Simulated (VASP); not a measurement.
# CeNi2As2: structure and properties in VASP, part 2 of 9

Wanted: the relaxed cell of CeNi2As2 and its properties. The start is a computed cell from the Materials Project.

VASP 6.6.1; PBEsol, DFT+U (Ce f 5 eV, Ni d 3 eV), spin-polarised from a ferromagnetic start; plane waves and PAW (Ce, Ni, As).

So far: Set-up; Full relaxation (PBEsol + U).

**2. Full relaxation (PBEsol + U) (continued)**

OUTCAR, selected parts (step 2):

```text
ion  position               nearest neighbor table
   1  0.000  0.000  0.000-
   2  0.250  0.750  0.500-   5 2.33   4 2.33   5 2.33   4 2.33   3 2.84   3 2.84   3 2.84   3 2.84

  LATTYP: Found a body centered tetragonal cell.
 ALAT       =     4.0142923930
 C/A-ratio  =     2.5142136561

 Subroutine GETGRP returns: Found 16 space group operations
 (whereof 16 operations were pure point group operations)

The static configuration has the point symmetry D_4h.

 Found     75 irreducible k-points:

   k-points           NKPTS =     75   k-points in BZ     NKDIM =     75   number of bands    NBANDS=     29

   dimension x,y,z NGX =    40 NGY =   40 NGZ =   40
   dimension x,y,z NGXF=    80 NGYF=   80 NGZF=   80

   ENCUT  =  400.0 eV  29.40 Ry    5.42 a.u.   9.44  9.44  9.44*2*pi/ulx,y,z

   NELECT =      42.0000    total number of electrons

 k-points in reciprocal lattice and weights: Automatic mesh
   0.00000000  0.00000000  0.00000000       0.001
   0.11111111 -0.00000000  0.00000000       0.011
   0.22222222 -0.00000000  0.00000000       0.011
   0.33333333 -0.00000000  0.00000000       0.011
   0.44444444 -0.00000000  0.00000000       0.011
   0.11111111  0.11111111  0.00000000       0.011
   0.22222222  0.11111111  0.00000000       0.022
   0.33333333  0.11111111  0.00000000       0.022
   0.44444444  0.11111111  0.00000000       0.022
[...]
-0.44444444  0.44444444  0.44444444       0.005
  -0.44444444 -0.44444444  0.44444444       0.003

atom =   1  type =  1  l = 3

 onsite density matrix

spin component  1

  0.0057 -0.0000 -0.0017  0.0000 -0.0000 -0.0000  0.0000
 -0.0000  0.9644  0.0000 -0.0000  0.0000 -0.0000  0.0000
 -0.0017  0.0000  0.0073  0.0000  0.0000  0.0000  0.0000
  0.0000 -0.0000  0.0000  0.0070 -0.0000  0.0000  0.0000
 -0.0000  0.0000  0.0000 -0.0000  0.0073 -0.0000  0.0017
 -0.0000 -0.0000  0.0000  0.0000 -0.0000  0.0100 -0.0000
  0.0000  0.0000  0.0000  0.0000  0.0017 -0.0000  0.0057

spin component  2

  0.0051 -0.0000 -0.0015  0.0000 -0.0000 -0.0000 -0.0000
 -0.0000  0.0071  0.0000 -0.0000  0.0000  0.0000  0.0000
 -0.0015  0.0000  0.0067  0.0000  0.0000  0.0000  0.0000
  0.0000 -0.0000  0.0000  0.0064 -0.0000  0.0000  0.0000
 -0.0000  0.0000  0.0000 -0.0000  0.0067 -0.0000  0.0015
 -0.0000  0.0000  0.0000  0.0000 -0.0000  0.0089 -0.0000
 -0.0000  0.0000  0.0000  0.0000  0.0015 -0.0000  0.0051

 occupancies and eigenvectors

  o =  0.0042  v =  0.0000  0.0000  0.0000  0.0000  0.0000  0.0000  0.0000 -0.6604  0.0000 -0.4029  0.0000 -0.3300  0.0000  0.5409      0.0000  0.0000  0.0000  0.0000  0.0000  0.0000  0.0000  0.0000  0.0000  0.0000  0.0000  0.0000  0.0000  0.0000
  o =  0.0042  v =  0.0000  0.0000  0.0000  0.0000  0.0000  0.0000  0.0000  0.5409  0.0000  0.3300 -0.0000 -0.4029  0.0000  0.6604      0.0000  0.0000  0.0000  0.0000  0.0000  0.0000  0.0000  0.0000  0.0000  0.0000  0.0000  0.0000  0.0000  0.0000
  o =  0.0046  v =  0.8447  0.0000  0.5352 -0.0000  0.0022 -0.0000 -0.0035  0.0000  0.0000  0.0000  0.0000  0.0000  0.0000  0.0000      0.0000  0.0000  0.0000  0.0000  0.0000  0.0000  0.0000  0.0000  0.0000  0.0000  0.0000  0.0000  0.0000  0.0000
  o =  0.0046  v = -0.0035 -0.0000 -0.0022  0.0000  0.5352 -0.0000 -0.8447  0.0000  0.0000  0.0000  0.0000  0.0000  0.0000  0.0000      0.0000  0.0000  0.0000  0.0000  0.0000  0.0000  0.0000  0.0000  0.0000  0.0000  0.0000  0.0000  0.0000  0.0000
  o =  0.0064  v =  0.0000  0.0000  0.0000  0.0000  0.0000  0.0000  0.0000 -0.0000  0.0000 -0.0000 -1.0000 -0.0000  0.0000 -0.0000      0.0000  0.0000  0.0000  0.0000  0.0000  0.0000  0.0000  0.0000  0.0000  0.0000  0.0000  0.0000  0.0000  0.0000
  o =  0.0070  v =  0.0000 -0.0000 -0.0000 -1.0000  0.0000  0.0000  0.0000  0.0000  0.0000  0.0000  0.0000  0.0000  0.0000  0.0000      0.0000  0.0000  0.0000  0.0000  0.0000  0.0000  0.0000  0.0000  0.0000  0.0000  0.0000  0.0000  0.0000  0.0000
  o =  0.0071  v =  0.0000  0.0000  0.0000  0.0000  0.0000  0.0000  0.0000 -0.0000 -1.0000  0.0000 -0.0000  0.0000  0.0000  0.0000      0.0000  0.0000  0.0000  0.0000  0.0000  0.0000  0.0000  0.0000  0.0000  0.0000  0.0000  0.0000  0.0000  0.0000
  o =  0.0076  v =  0.0000  0.0000  0.0000  0.0000  0.0000  0.0000  0.0000 -0.2387 -0.0000  0.3912  0.0000 -0.7587  0.0000 -0.4629      0.0000  0.0000  0.0000  0.0000  0.0000  0.0000  0.0000  0.0000  0.0000  0.0000  0.0000  0.0000  0.0000  0.0000
  o =  0.0076  v =  0.0000  0.0000  0.0000  0.0000  0.0000  0.0000  0.0000 -0.4629  0.0000  0.7587 -0.0000  0.3912 -0.0000  0.2387      0.0000  0.0000  0.0000  0.0000  0.0000  0.0000  0.0000  0.0000  0.0000  0.0000  0.0000  0.0000  0.0000  0.0000
  o =  0.0084  v = -0.5352  0.0000  0.8448 -0.0000 -0.0000 -0.0000  0.0000  0.0000  0.0000  0.0000  0.0000  0.0000  0.0000  0.0000      0.0000  0.0000  0.0000  0.0000  0.0000  0.0000  0.0000  0.0000  0.0000  0.0000  0.0000  0.0000  0.0000  0.0000
  o =  0.0084  v =  0.0000 -0.0000 -0.0000  0.0000  0.8448  0.0000  0.5352  0.0000  0.0000  0.0000  0.0000  0.0000  0.0000  0.0000      0.0000  0.0000  0.0000  0.0000  0.0000  0.0000  0.0000  0.0000  0.0000  0.0000  0.0000  0.0000  0.0000  0.0000
  o =  0.0089  v =  0.0000  0.0000  0.0000  0.0000  0.0000  0.0000  0.0000  0.0000 -0.0000 -0.0000 -0.0000 -0.0000 -1.0000 -0.0000      0.0000  0.0000  0.0000  0.0000  0.0000  0.0000  0.0000  0.0000  0.0000  0.0000  0.0000  0.0000  0.0000  0.0000
  o =  0.0100  v =  0.0000 -0.0000 -0.0000 -0.0000  0.0000 -1.0000  0.0000  0.0000  0.0000  0.0000  0.0000  0.0000  0.0000  0.0000      0.0000  0.0000  0.0000  0.0000  0.0000  0.0000  0.0000  0.0000  0.0000  0.0000  0.0000  0.0000  0.0000  0.0000
  o =  0.9644  v =  0.0000 -1.0000  0.0000  0.0000  0.0000  0.0000  0.0000  0.0000  0.0000  0.0000  0.0000  0.0000  0.0000  0.0000      0.0000  0.0000  0.0000  0.0000  0.0000  0.0000  0.0000  0.0000  0.0000  0.0000  0.0000  0.0000  0.0000  0.0000

atom =   2  type =  2  l = 2

 onsite density matrix

spin component  1

  0.9124  0.0000  0.0000  0.0000  0.0000
  0.0000  0.8570  0.0000 -0.0000 -0.0000
  0.0000  0.0000  0.8760 -0.0000  0.0000
  0.0000 -0.0000 -0.0000  0.8570 -0.0000
  0.0000 -0.0000  0.0000 -0.0000  0.8482

spin component  2

  0.9127  0.0000  0.0000  0.0000 -0.0000
  0.0000  0.8566  0.0000 -0.0000 -0.0000
  0.0000  0.0000  0.8755 -0.0000  0.0000
  0.0000 -0.0000 -0.0000  0.8566 -0.0000
 -0.0000 -0.0000  0.0000 -0.0000  0.8480

 occupancies and eigenvectors

  o =  0.8480  v =  0.0000  0.0000  0.0000  0.0000  0.0000  0.0000 -0.0000  0.0000 -0.0000 -1.0000      0.0000  0.0000  0.0000  0.0000  0.0000  0.0000  0.0000  0.0000  0.0000  0.0000
[...]
o =  0.9124  v =  1.0000  0.0000  0.0000  0.0000  0.0000  0.0000  0.0000  0.0000  0.0000  0.0000      0.0000  0.0000  0.0000  0.0000  0.0000  0.0000  0.0000  0.0000  0.0000  0.0000
  o =  0.9127  v =  0.0000  0.0000  0.0000  0.0000  0.0000  1.0000  0.0000  0.0000  0.0000  0.0000      0.0000  0.0000  0.0000  0.0000  0.0000  0.0000  0.0000  0.0000  0.0000  0.0000

atom =   3  type =  2  l = 2

 onsite density matrix

spin component  1

  0.9124  0.0000  0.0000  0.0000 -0.0000
  0.0000  0.8570  0.0000 -0.0000 -0.0000
  0.0000  0.0000  0.8760 -0.0000  0.0000
  0.0000 -0.0000 -0.0000  0.8570 -0.0000
 -0.0000 -0.0000  0.0000 -0.0000  0.8482

spin component  2

 occupancies and eigenvectors

  o =  0.8480  v =  0.0000  0.0000  0.0000  0.0000  0.0000  0.0000 -0.0000 -0.0000 -0.0000  1.0000      0.0000  0.0000  0.0000  0.0000  0.0000  0.0000  0.0000  0.0000  0.0000  0.0000
  o =  0.8482  v =  0.0000 -0.0000 -0.0000  0.0000  1.0000  0.0000  0.0000  0.0000  0.0000  0.0000      0.0000  0.0000  0.0000  0.0000  0.0000  0.0000  0.0000  0.0000  0.0000  0.0000
  o =  0.8566  v =  0.0000  0.0000  0.0000  0.0000  0.0000  0.0000 -0.9867 -0.0000  0.1626 -0.0000      0.0000  0.0000  0.0000  0.0000  0.0000  0.0000  0.0000  0.0000  0.0000  0.0000
  o =  0.8566  v =  0.0000  0.0000  0.0000  0.0000  0.0000  0.0000 -0.1626 -0.0000 -0.9867 -0.0000      0.0000  0.0000  0.0000  0.0000  0.0000  0.0000  0.0000  0.0000  0.0000  0.0000
  o =  0.8570  v =  0.0000 -0.7717 -0.0000 -0.6360  0.0000  0.0000  0.0000  0.0000  0.0000  0.0000      0.0000  0.0000  0.0000  0.0000  0.0000  0.0000  0.0000  0.0000  0.0000  0.0000
  o =  0.8570  v =  0.0000  0.6360  0.0000 -0.7717  0.0000  0.0000  0.0000  0.0000  0.0000  0.0000      0.0000  0.0000  0.0000  0.0000  0.0000  0.0000  0.0000  0.0000  0.0000  0.0000
  o =  0.8755  v =  0.0000  0.0000  0.0000  0.0000  0.0000  0.0000 -0.0000  1.0000 -0.0000  0.0000      0.0000  0.0000  0.0000  0.0000  0.0000  0.0000  0.0000  0.0000  0.0000  0.0000
  o =  0.8760  v =  0.0000 -0.0000  1.0000 -0.0000  0.0000  0.0000  0.0000  0.0000  0.0000  0.0000      0.0000  0.0000  0.0000  0.0000  0.0000  0.0000  0.0000  0.0000  0.0000  0.0000
  o =  0.9124  v =  1.0000  0.0000  0.0000  0.0000  0.0000  0.0000  0.0000  0.0000  0.0000  0.0000      0.0000  0.0000  0.0000  0.0000  0.0000  0.0000  0.0000  0.0000  0.0000  0.0000
  o =  0.9127  v =  0.0000  0.0000  0.0000  0.0000  0.0000  1.0000  0.0000  0.0000  0.0000  0.0000      0.0000  0.0000  0.0000  0.0000  0.0000  0.0000  0.0000  0.0000  0.0000  0.0000

 average (electrostatic) potential at core
       1 -74.6163       2 -81.5097       3 -81.5097       4 -45.9967       5 -45.9967

 E-fermi :   8.7958

 spin component 1
 k-point     1 :       0.0000    0.0000    0.0000
  band No.  band energies     occupation
    ...
     17       6.9530      1.00000
     18       6.9530      1.00000
     19       7.0446      1.00000
     20       7.4944      1.00000
     21       7.6894      1.00000
     22       9.3949     -0.00010
     23       9.3949     -0.00010
     24      11.0141     -0.00000
     25      11.5314     -0.00000
     26      11.7493     -0.00000
    ...

 k-point     2 :       0.1111   -0.0000    0.0000
  band No.  band energies     occupation
    ...
     17       6.8936      1.00000
     18       6.9399      1.00000
     19       6.9832      1.00000
     20       7.6141      1.00000
     21       7.7059      1.00000
     22       9.1276     -0.02035
     23       9.3872     -0.00012
     24      11.2328     -0.00000
     25      11.7460     -0.00000
     26      11.7496     -0.00000
    ...

 k-point     3 :       0.2222   -0.0000    0.0000
  band No.  band energies     occupation
    ...
     18       6.9277      1.00000
     19       6.9347      1.00000
     20       7.7445      1.00000
     21       7.8927      1.00000
     22       8.7899      0.52487
     23       9.7221     -0.00000
     24      11.0207     -0.00000
     25      11.7113     -0.00000
     26      11.7892     -0.00000
     27      11.8289     -0.00000
    ...

 k-point     4 :       0.3333   -0.0000    0.0000
  band No.  band energies     occupation
    ...
     17       6.6642      1.00000
     18       6.9460      1.00000
     19       6.9574      1.00000
     20       7.9775      1.00000
     21       7.9954      1.00000
     22       9.0049     -0.02925
     23      10.3955     -0.00000
     24      10.4677     -0.00000
     25      11.2858     -0.00000
     26      11.7780     -0.00000
    ...

 k-point     5 :       0.4444   -0.0000    0.0000
  band No.  band energies     occupation
    ...
     17       6.6211      1.00000
     18       6.9299      1.00000
     19       6.9642      1.00000
     20       7.8973      1.00000
     21       8.6139      1.01296
     22       9.5330     -0.00000
     23       9.6533     -0.00000
     24      10.6943     -0.00000
     25      11.1494     -0.00000
     26      11.1952     -0.00000
    ...

 k-point     6 :       0.1111    0.1111    0.0000
  band No.  band energies     occupation
    ...
     18       6.9391      1.00000
     19       7.0199      1.00000
     20       7.6413      1.00000
     21       7.8340      1.00000
     22       8.7314      0.75743
     23       9.8952     -0.00000
     24      11.3978     -0.00000
     25      11.4486     -0.00000
     26      11.7076     -0.00000
     27      11.7473     -0.00000
    ...

  Total        0.0129556      0.0129556     -0.0164459      0.0000000      0.0000000      0.0000000
  in kB        0.2560334      0.2560334     -0.3250096      0.0000000      0.0000000      0.0000000
  external PRESSURE =       0.0623524 kB  Pullay stress =       0.0000000 kB

  energy-cutoff  :      400.00
  volume of cell :       81.07
      direct lattice vectors                 reciprocal lattice vectors
    -2.024857995  2.024857995  4.943355728     0.000000000  0.246930897  0.101145867
     2.024857995 -2.024857995  4.943355728     0.246930897  0.000000000  0.101145867
     2.024857995  2.024857995 -4.943355728     0.246930897  0.246930897  0.000000000

 POSITION                                       TOTAL-FORCE (eV/Angst)
 -----------------------------------------------------------------------------------
      0.00000      0.00000     -0.00000        -0.000000     -0.000000      0.000000
      2.02486     -0.00000      2.47168        -0.000000     -0.000000      0.000000
     -0.00000      2.02486      2.47168        -0.000000     -0.000000      0.000000
      0.00000      0.00000      6.27309         0.000000      0.000000      0.006394
      0.00000      0.00000      3.61362         0.000000      0.000000     -0.006394
 -----------------------------------------------------------------------------------
    total drift:                                0.000000     -0.000000     -0.000000

  FREE ENERGIE OF THE ION-ELECTRON SYSTEM (eV)
  ---------------------------------------------------
  free  energy   TOTEN  =       -28.7704054317 eV

  energy  without entropy=      -28.7714511919  energy(sigma->0) =      -28.77075402

 reached required accuracy - stopping structural energy minimisation

 total charge
# of ion       s       p       d       f       tot
--------------------------------------------------
    1        2.001   5.700   0.862   1.049   9.612
    2        0.440   0.511   8.666   0.000   9.617
    3        0.440   0.511   8.666   0.000   9.617
    4        1.202   1.543   0.094   0.000   2.839
    5        1.202   1.543   0.094   0.000   2.839
--------------------------------------------------
tot          5.285   9.808  18.381   1.049  34.523

 magnetization (x)
# of ion       s       p       d       f       tot
--------------------------------------------------
    1       -0.002  -0.003   0.021   0.960   0.976
    2       -0.001  -0.001   0.001   0.000  -0.001
    3       -0.001  -0.001   0.001   0.000  -0.001
    4       -0.002  -0.005   0.001   0.000  -0.006
    5       -0.002  -0.005   0.001   0.000  -0.006
--------------------------------------------------
tot         -0.009  -0.014   0.025   0.960   0.961

[... 6 further parts left out ...]
```

The magnetic state follows from one typed start and may not be the lowest. DFT+U on an f shell has many metastable occupations, and no search among them was made. A U on the itinerant d states of such a compound is hard to justify; it moves the bands at the Fermi level and favours large moments. The PAW data sets were made with PBE, which is usual practice but a small mismatch for other functionals. The run keeps the 16 symmetry operations of its start, so it cannot find a distortion of lower symmetry.

The steps of the relaxation:

| step | energy less that of the first step (eV) | largest force (eV/Å) | pressure (GPa) | volume (Å³) |
| --- | --- | --- | --- | --- |
| 1 | 0.0000 | 0.0932 | -0.30 | 81.32 |
| 2 | -0.0094 | 0.0360 | 0.31 | 80.96 |
| 3 | -0.0127 | 0.0069 | 0.76 | 80.66 |
| 4 | -0.0129 | 0.0190 | 0.93 | 80.58 |
| 5 | -0.0120 | 0.0579 | -0.96 | 81.65 |
| 6 | -0.0146 | 0.0147 | 0.02 | 81.05 |
| 7 | -0.0146 | 0.0142 | 0.02 | 81.04 |
| 8 | -0.0141 | 0.0026 | 0.44 | 80.81 |
| 9 | -0.0146 | 0.0137 | 0.08 | 81.03 |
| 10 | -0.0146 | 0.0064 | 0.01 | 81.07 |

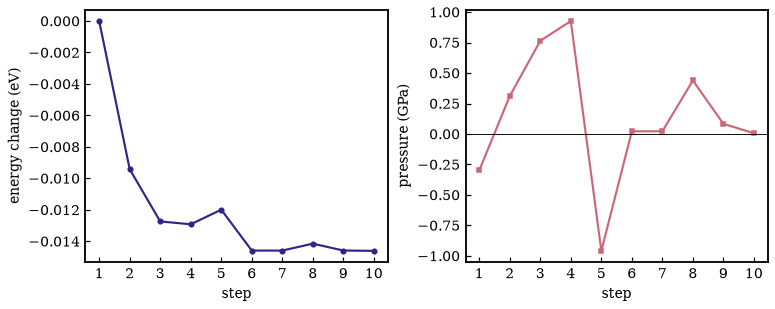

Energy and pressure along the relaxation.

| conventional cell, symmetrised | before | after | change |
| --- | --- | --- | --- |
| a (Å) | 4.014 | 4.050 | +0.9 % |
| b (Å) | 4.014 | 4.050 | +0.9 % |
| c (Å) | 10.093 | 9.887 | -2.0 % |
| volume (Å³/atom) | 16.26 | 16.21 | -0.3 % |

The atoms that moved most (Å, as changes of fractional coordinates times the final cell):

| atom | dx | dy | dz | length |
| --- | --- | --- | --- | --- |
| As4 | 0.000 | 0.000 | 0.010 | 0.010 |
| As5 | 0.000 | 0.000 | -0.010 | 0.010 |

Final coordinates:

```xyz
5
Lattice="-2.0249 2.0249 4.9434 2.0249 -2.0249 4.9434 2.0249 2.0249 -4.9434" Properties=species:S:1:pos:R:3 pbc="T T T"
Ce    0.0000    0.0000    0.0000
Ni    2.0249    0.0000    2.4717
Ni    0.0000    2.0249    2.4717
As    0.0000    0.0000    6.2731
As    0.0000    0.0000    3.6136
```

This step gave:

- electrons: 42
- bands: 29
- irreducible k-points: 75
- symmetry operations: 16
- free energy (TOTEN): -28.77 eV
- energy at zero smearing: -28.77 eV
- Fermi energy: 8.796 eV
- pressure: 0.006235 GPa
- moment of the cell, from the last line of the log: 0.9968 μB
- metallic: yes
- SCF cycles over all ionic steps: 108

Spin moment in the PAW sphere by atom:

| atom | spin moment in the PAW sphere (μB) |
| --- | --- |
| Ce1 | 0.976 |
| Ni2 | -0.001 |
| Ni3 | -0.001 |
| As4 | -0.006 |
| As5 | -0.006 |

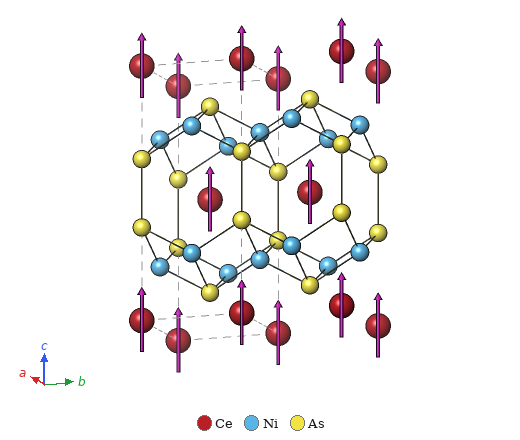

Spin moment in the PAW sphere as arrows, the longest 0.976 μB. Up and down stand for the sign. Arrows give size and sign along the axis of quantisation, drawn up and down the page. 1×2×1 conventional cells are drawn. Some periodic images of atoms are drawn too.

It ends with a largest force of 0.006 eV/Å and a pressure of 0.01 GPa.

Measured cost of this study's runs, whether or not they are used above (VASP, PBEsol+U, spin-polarised, CeNi2As2, 5 atoms, cutoff 400 eV), all on 4 MPI ranks of Intel Xeon Platinum 8488C (Sapphire Rapids), shared host:

| run | k-mesh | runs | wall time |
| --- | --- | --- | --- |
| cell relaxation | 9×9×9 | 1 | 11 min |
| SCF | 9×9×9 | 1 | 2.6 min |
| SCF and bands | 9×9×9 | 2 | 5.8 to 13 min each |
| SCF and DOS | 14×14×14 | 1 | 11 min |
| finite displacements | 10×10×10 | 1 | 71 min |
| SCF and field gradients | 9×9×9 | 1 | 4.1 min |

[end of part 2 of 9]

[Lines on the potential files, build, host, timing and source positions are cut from VASP's logs without a mark.]

[Logs are printed without paths, hosts, clocks, repeated set-up lines and the standing remarks that a program may print on its own settings, such as how far it seeks lower states.]

[Hosts, paths, dates, database ids (printed as entryN), source tags and the programs' standing remarks are cut or masked in the printed files.]

[A measured line is paired with the nearest computed mode of its activity, which favours agreement.]

[In band tables of VASP the shares of atoms and orbitals are scaled to a sum of 1 inside the atoms' spheres.]
